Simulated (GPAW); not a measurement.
**PbO2 (Plattnerite): what the settings do to the optical spectrum**

How far do the settings move the optical read-outs of PbO2 (Plattnerite)?

Method: DFT, PBE, plane-wave PAW (GPAW data sets), scalar-relativistic, RPA, optical limit, in GPAW 26.7.0.

**1. Starting point**

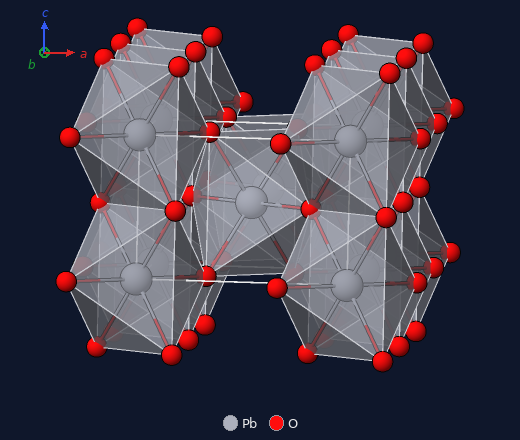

The cell as given, slightly off an axis (lead light grey, oxygen red). 1×2×1 cells are drawn. Some periodic images of atoms are drawn too.

Structure file:

```xyz
6
Lattice="4.9577 0.0000 0.0000 0.0000 4.9577 0.0000 0.0000 0.0000 3.3879" Properties=species:S:1:pos:R:3 pbc="T T T"
Pb    2.4788    2.4788    1.6940
Pb    0.0000    0.0000    0.0000
O     4.0019    0.9558    1.6940
O     3.4347    3.4347    0.0000
O     0.9558    4.0019    1.6940
O     1.5230    1.5230    0.0000
```

**2. Bands for the response**

At the fixed density, many empty bands are solved on the mesh of the response, since the spectrum sums over them.

This step: DFT, PBE, plane-wave PAW (GPAW data sets), scalar-relativistic, bands at fixed density (GPAW 26.7.0).

File nscf.py:

```python
from ase.dft.bandgap import bandgap
from gpaw import GPAW, FermiDirac

calc = GPAW('gs.gpw').fixed_density(kpts={'size': (8, 8, 10), 'gamma': True}, nbands=61, convergence={'bands': 55},
                                    occupations=FermiDirac(0.05), txt='nscf.txt')
print('gap (eV)', bandgap(calc, output=None)[0])
print('direct gap (eV)', bandgap(calc, direct=True, output=None)[0])
print('top band over the Fermi level (eV)', min(calc.get_eigenvalues(kpt=k)[54] for k in range(len(calc.get_ibz_k_points()))) - calc.get_fermi_level())
calc.write('full.gpw', mode='all')
```

Command:

```sh
> OMP_NUM_THREADS=1 python nscf.py
```

Numbers of over 12 decimals in the logs are rounded to 6 here.

Output:

```text
Diagonalizing LCAO Hamiltonian
Converting LCAO to pw mode
convergence criteria:
- Maximum integral of absolute [eigenst]ate change: 4e-08 eV^2 / valence electron
maximum number of iterations: 150

SCF iterations
|iter     |      energy | eigst |  dens |
|iter:   1||             | +2.98 |       |
|iter:   2||             | +1.89 |       |
|iter:   3||             | +0.93 |       |
[...]
|iter:  13||             | -6.82 |       |
|iter:  14||             | -7.36 |       |
|iter:  15||             | -7.70c|       |
SCF steps: 15
  __  _  _
 | _ |_)|_||  |
 |__||  | ||/\| - 26.7.0

Versions:
  Python: 3.12.14
  ASE:    3.29.0
  Numpy:  2.5.5
  Scipy:  1.18.1
  Libxc:  7.0.0

Input parameters:
  mode=PW(ecut=400.0),
  convergence={'bands': 55},
  gpts=array([24, 24, 16]),
  kpts=MonkhorstPack(size=(8, 8, 10), gamma=True),
  maxiter=150,
  nbands=61,
  occupations=Occupations(name='fermi-dirac', width=0.05, fixmagmom=False),
  parallel={},
  xc=XC(name='PBE')

--- standard output ---
gap (eV) 0.0
direct gap (eV) 0.0
top band over the Fermi level (eV) 25.093457
```

The job ended after 4.1 min (1 thread of Arm Neoverse V2, shared host; peak memory 0.39 GiB).

**3. Dielectric function, RPA**

Transitions between filled and empty bands, summed over the zone, give the optical response, so mesh, band count and broadening shape it.

The induced potential is part of this response.

This step: DFT, PBE, plane-wave PAW (GPAW data sets), scalar-relativistic, RPA, optical limit (GPAW 26.7.0).

File df.py:

```python
from gpaw.response.df import DielectricFunction

df = DielectricFunction('full.gpw', frequencies={'type': 'nonlinear', 'domega0': 0.03, 'omega2': 8},
                        ecut=80,
                        eta=0.1,
                        nbands=55,
                        rate=0.1,
                        txt='df.txt')
for direction in ['x', 'z']:
    df.get_dielectric_function(xc='RPA', direction=direction, filename=f'df_{direction}.csv')
```

Command:

```sh
> OMP_NUM_THREADS=1 python df.py
```

Output:

```text
Using integrator: PointIntegrator
NonLinearFrequencyDescriptor(from 0.000 to 47.253 eV, 458 points)
Nonperiodic BCs:  [False False False]
Using integrator: PointIntegrator
NonLinearFrequencyDescriptor(from 0.000 to 47.253 eV, 458 points)
Nonperiodic BCs:  [False False False]
Using integrator: PointIntegrator

Calculating chi0 body with:
    Ground state adapter containing:
    Number of spins: 1
    Number of kpoints: 640
    Number of irreducible kpoints: 126
    Number of completely occupied states: 22
    Number of partially occupied states: 27

[...]
Integral kind: spectral function wings

Calculating drude chi0 with:
    Number of frequency points:458
    Plasma frequency decay rate: 0.1 eV

    Ground state adapter containing:
    Number of spins: 1
    Number of kpoints: 640
    Number of irreducible kpoints: 126
    Number of completely occupied states: 22
    Number of partially occupied states: 27

Symmetries of q_c:
    Direct symmetries (Uq -> q): 8
    Indirect symmetries (TUq -> q): 0
In total 8 allowed symmetries.

126 groups of equivalent kpoints. 80.3125% reduction.

Integral kind: intraband
Plasma frequency:
[[0.74-0.j 0.  +0.j 0.  +0.j]
 [0.  +0.j 0.74-0.j 0.  +0.j]
 [0.  +0.j 0.  +0.j 1.61+0.j]]
```

Elapsed: 51 s, on 1 thread; peak memory 0.68 GiB.

The Im ε has structure finer than the step of the table below, so its rows give means over 2 eV, whole bins alone (the curve runs from 0.305 to 25.0 eV). Peaks (eV: height): E ∥ x 0.8: 4.72, 1.9: 3.24, 4.2: 6.20, 7.8: 4.76, 13.8: 2.74; E ∥ z 0.9: 3.49, 1.6: 3.97, 2.2: 4.41, 3.1: 4.42, 4.2: 5.21, 5.5: 5.61, 7.6: 9.94.

Sum at mesh points, not converged in k. Table of Im ε by photon energy; means over each step:

| photon energy (eV) | E ∥ x | E ∥ z |
| --- | --- | --- |
| 2 | 2.74 | 3.32 |
| 4 | 4.60 | 4.38 |
| 6 | 2.80 | 4.39 |
| 8 | 3.65 | 6.42 |
| 10 | 2.16 | 2.04 |
| 12 | 1.95 | 2.21 |
| 14 | 2.26 | 1.61 |
| 16 | 1.57 | 1.58 |
| 18 | 0.987 | 0.991 |
| 20 | 0.761 | 0.597 |
| 22 | 0.843 | 0.725 |

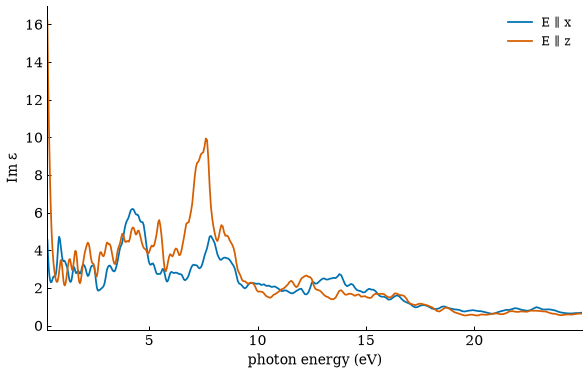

Im ε, plotted against photon energy.

**4. Carrier damping, 0.01 eV**

The carriers' scattering rate is a typed number in the Drude term.

df.py: that of step 3 with these lines changed.

```diff
@@ -6,5 +6,5 @@
                         nbands=55,
-                        rate=0.1,
+                        rate=0.01,
                         txt='df.txt')
-for direction in ['x', 'z']:
+for direction in ['x']:
     df.get_dielectric_function(xc='RPA', direction=direction, filename=f'df_{direction}.csv')
```

Command:

```sh
> OMP_NUM_THREADS=1 python df.py
```

Output:

```text
Using integrator: PointIntegrator
NonLinearFrequencyDescriptor(from 0.000 to 47.253 eV, 458 points)
Nonperiodic BCs:  [False False False]
Using integrator: PointIntegrator
NonLinearFrequencyDescriptor(from 0.000 to 47.253 eV, 458 points)
Nonperiodic BCs:  [False False False]
Using integrator: PointIntegrator

Calculating chi0 body with:
    Ground state adapter containing:
    Number of spins: 1
    Number of kpoints: 640
    Number of irreducible kpoints: 126
    Number of completely occupied states: 22
    Number of partially occupied states: 27

[...]
Integral kind: spectral function wings

Calculating drude chi0 with:
    Number of frequency points:458
    Plasma frequency decay rate: 0.01 eV

    Ground state adapter containing:
    Number of spins: 1
    Number of kpoints: 640
    Number of irreducible kpoints: 126
    Number of completely occupied states: 22
    Number of partially occupied states: 27

Symmetries of q_c:
    Direct symmetries (Uq -> q): 8
    Indirect symmetries (TUq -> q): 0
In total 8 allowed symmetries.

126 groups of equivalent kpoints. 80.3125% reduction.

Integral kind: intraband
Plasma frequency:
[[0.74-0.j 0.  +0.j 0.  +0.j]
 [0.  +0.j 0.74-0.j 0.  +0.j]
 [0.  +0.j 0.  +0.j 1.61+0.j]]
```

The job ended after 48 s (1 thread; peak memory 0.68 GiB).

The Im ε has structure finer than the step of the table below, so its rows give means over 2 eV, whole bins alone (the curve runs from 0.305 to 25.0 eV). Peaks (eV: height): base run 0.8: 4.72, 1.9: 3.24, 4.2: 6.20, 7.8: 4.76, 13.8: 2.74; carrier damping, 0.01 eV 0.8: 4.56, 1.9: 3.23, 4.2: 6.20, 7.8: 4.76, 13.8: 2.74.

The runs together. Table of Im ε by photon energy; means over each step:

| photon energy (eV) | base run | carrier damping, 0.01 eV |
| --- | --- | --- |
| 2 | 2.74 | 2.72 |
| 4 | 4.60 | 4.60 |
| 6 | 2.80 | 2.80 |
| 8 | 3.65 | 3.65 |
| 10 | 2.16 | 2.16 |
| 12 | 1.95 | 1.95 |
| 14 | 2.26 | 2.26 |
| 16 | 1.57 | 1.57 |
| 18 | 0.987 | 0.987 |
| 20 | 0.761 | 0.761 |
| 22 | 0.843 | 0.843 |

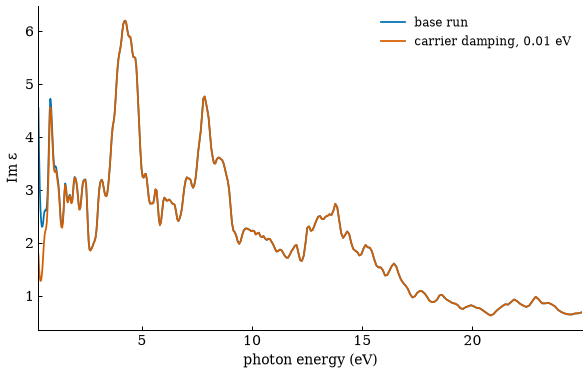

Im ε against photon energy.

**5. Broadening, 0.3 eV**

The broadening is typed; it stands in for lifetimes and for the finite mesh, and it sets peak heights.

df.py: that of step 4 with these lines changed.

```diff
@@ -4,5 +4,5 @@
                         ecut=80,
-                        eta=0.1,
+                        eta=0.3,
                         nbands=55,
-                        rate=0.01,
+                        rate=0.1,
                         txt='df.txt')
```

Command:

```sh
> OMP_NUM_THREADS=1 python df.py
```

Output:

```text
Using integrator: PointIntegrator
NonLinearFrequencyDescriptor(from 0.000 to 47.253 eV, 458 points)
Nonperiodic BCs:  [False False False]
Using integrator: PointIntegrator
NonLinearFrequencyDescriptor(from 0.000 to 47.253 eV, 458 points)
Nonperiodic BCs:  [False False False]
Using integrator: PointIntegrator

Calculating chi0 body with:
    Ground state adapter containing:
    Number of spins: 1
    Number of kpoints: 640
    Number of irreducible kpoints: 126
    Number of completely occupied states: 22
    Number of partially occupied states: 27

[...]
Integral kind: spectral function wings

Calculating drude chi0 with:
    Number of frequency points:458
    Plasma frequency decay rate: 0.1 eV

    Ground state adapter containing:
    Number of spins: 1
    Number of kpoints: 640
    Number of irreducible kpoints: 126
    Number of completely occupied states: 22
    Number of partially occupied states: 27

Symmetries of q_c:
    Direct symmetries (Uq -> q): 8
    Indirect symmetries (TUq -> q): 0
In total 8 allowed symmetries.

126 groups of equivalent kpoints. 80.3125% reduction.

Integral kind: intraband
Plasma frequency:
[[0.74-0.j 0.  +0.j 0.  +0.j]
 [0.  +0.j 0.74-0.j 0.  +0.j]
 [0.  +0.j 0.  +0.j 1.61+0.j]]
```

Run time: 47 s. Hardware: 1 thread; peak memory 0.68 GiB.

The Im ε has structure finer than the step of the table below, so its rows give means over 1 eV, whole bins alone (the curve runs from 0.305 to 25.0 eV). Peaks (eV: height): base run 0.8: 4.72, 1.9: 3.24, 4.2: 6.20, 7.8: 4.76, 13.8: 2.74; broadening, 0.3 eV 4.3: 5.15, 7.8: 3.90, 13.7: 2.40.

The runs together. Im ε against photon energy; means over each step:

| photon energy (eV) | base run | broadening, 0.3 eV |
| --- | --- | --- |
| 1 | 3.17 | 2.70 |
| 2 | 2.96 | 2.71 |
| 3 | 2.56 | 2.77 |
| 4 | 5.24 | 4.62 |
| 5 | 3.97 | 3.84 |
| 6 | 2.74 | 2.80 |
| 7 | 2.93 | 3.00 |
| 8 | 4.03 | 3.67 |
| 9 | 2.78 | 2.77 |
| 10 | 2.20 | 2.20 |
| 11 | 1.94 | 1.97 |
| 12 | 1.83 | 1.90 |
| 13 | 2.40 | 2.28 |
| 14 | 2.36 | 2.24 |
| 15 | 1.86 | 1.84 |
| 16 | 1.52 | 1.52 |
| 17 | 1.19 | 1.22 |
| 18 | 0.978 | 1.00 |
| 19 | 0.893 | 0.897 |
| 20 | 0.776 | 0.792 |
| 21 | 0.713 | 0.749 |
| 22 | 0.855 | 0.842 |
| 23 | 0.884 | 0.853 |
| 24 | 0.723 | 0.732 |

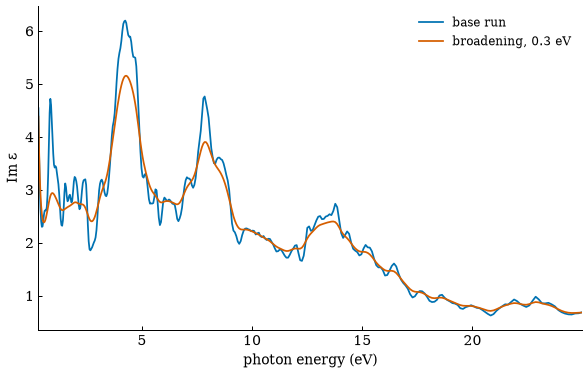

Im ε, plotted against photon energy.

**6. ALDA kernel**

The adiabatic LDA kernel adds short-range exchange and correlation to the response; in crystals it binds no excitons.

This step: DFT, PBE, plane-wave PAW (GPAW data sets), scalar-relativistic, linear-response TDDFT with the ALDA kernel, optical limit (GPAW 26.7.0).

File df.py:

```python
from gpaw.response.df import DielectricFunction

df = DielectricFunction('full.gpw', frequencies={'type': 'nonlinear', 'domega0': 0.03, 'omega2': 8},
                        ecut=80,
                        eta=0.1,
                        nbands=55,
                        rate=0.1,
                        txt='df.txt')
for direction in ['x']:
    df.get_dielectric_function(xc='ALDA', direction=direction, filename=f'df_{direction}.csv')
```

Command:

```sh
> OMP_NUM_THREADS=1 python df.py
```

Output:

```text
Using integrator: PointIntegrator
NonLinearFrequencyDescriptor(from 0.000 to 47.253 eV, 458 points)
Nonperiodic BCs:  [False False False]
Using integrator: PointIntegrator
NonLinearFrequencyDescriptor(from 0.000 to 47.253 eV, 458 points)
Nonperiodic BCs:  [False False False]
Using integrator: PointIntegrator

Calculating chi0 body with:
    Ground state adapter containing:
    Number of spins: 1
    Number of kpoints: 640
    Number of irreducible kpoints: 126
    Number of completely occupied states: 22
    Number of partially occupied states: 27

[...]
Integral kind: spectral function wings

Calculating drude chi0 with:
    Number of frequency points:458
    Plasma frequency decay rate: 0.1 eV

    Ground state adapter containing:
    Number of spins: 1
    Number of kpoints: 640
    Number of irreducible kpoints: 126
    Number of completely occupied states: 22
    Number of partially occupied states: 27

Symmetries of q_c:
    Direct symmetries (Uq -> q): 8
    Indirect symmetries (TUq -> q): 0
In total 8 allowed symmetries.

126 groups of equivalent kpoints. 80.3125% reduction.

Integral kind: intraband
Plasma frequency:
[[0.74-0.j 0.  +0.j 0.  +0.j]
 [0.  +0.j 0.74-0.j 0.  +0.j]
 [0.  +0.j 0.  +0.j 1.61+0.j]]
```

It took 57 s on 1 thread; peak memory 1.8 GiB.

The Im ε has structure finer than the step of the table below, so its rows give means over 1 eV, whole bins alone (the curve runs from 0.305 to 25.0 eV). Peaks (eV: height): base run 0.8: 4.72, 1.9: 3.24, 4.2: 6.20, 7.8: 4.76, 13.8: 2.74; ALDA kernel 0.8: 4.84, 1.9: 3.29, 4.2: 6.30, 7.8: 4.86, 13.8: 2.80.

The runs together. The Im ε by photon energy; means over each step:

| photon energy (eV) | base run | ALDA kernel |
| --- | --- | --- |
| 1 | 3.17 | 3.24 |
| 2 | 2.96 | 3.03 |
| 3 | 2.56 | 2.64 |
| 4 | 5.24 | 5.39 |
| 5 | 3.97 | 4.09 |
| 6 | 2.74 | 2.87 |
| 7 | 2.93 | 3.11 |
| 8 | 4.03 | 4.12 |
| 9 | 2.78 | 2.75 |
| 10 | 2.20 | 2.18 |
| 11 | 1.94 | 1.96 |
| 12 | 1.83 | 1.90 |
| 13 | 2.40 | 2.53 |
| 14 | 2.36 | 2.41 |
| 15 | 1.86 | 1.95 |
| 16 | 1.52 | 1.58 |
| 17 | 1.19 | 1.22 |
| 18 | 0.978 | 1.01 |
| 19 | 0.893 | 0.920 |
| 20 | 0.776 | 0.794 |
| 21 | 0.713 | 0.737 |
| 22 | 0.855 | 0.893 |
| 23 | 0.884 | 0.895 |
| 24 | 0.723 | 0.703 |

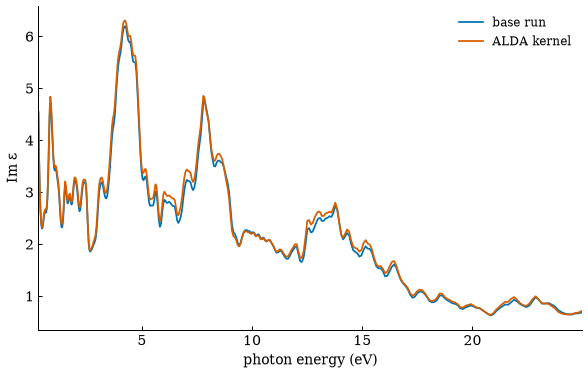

Im ε against photon energy.

**7. What came out**

What this shows: The carriers' damping of 0.1 eV is typed, not computed; it shapes the response at the lowest energies. Spin-orbit coupling is left out although heavy atoms are present. The curves end at 25 eV, about where the summed bands run out. In this version of GPAW the matrix elements of the optical limit are incomplete, which can lower ε − 1 by up to a tenth where first-row anions or d states rule, and shift it by more in d metals. GPAW's carrier term has the form −ωp²/(ω + i·rate)², which damps like twice the rate and fails at low energy, so the curves leave the lowest energies out. In the base run the sum runs over mesh points 0.19 Å⁻¹ apart with no interpolation, so peaks are partly noise of the mesh, and the Drude plasma energy, a sum over the Fermi surface, isn't converged.

[Machine, clock and banner lines and Python warnings are left out of the logs.]

[Logs are printed without paths, hosts, clocks, repeated set-up lines and the standing remarks that a program may print on its own settings, such as how far it seeks lower states.]

[Hosts, paths, dates, database ids (printed as entryN), source tags and the programs' standing remarks are cut or masked in the printed files.]
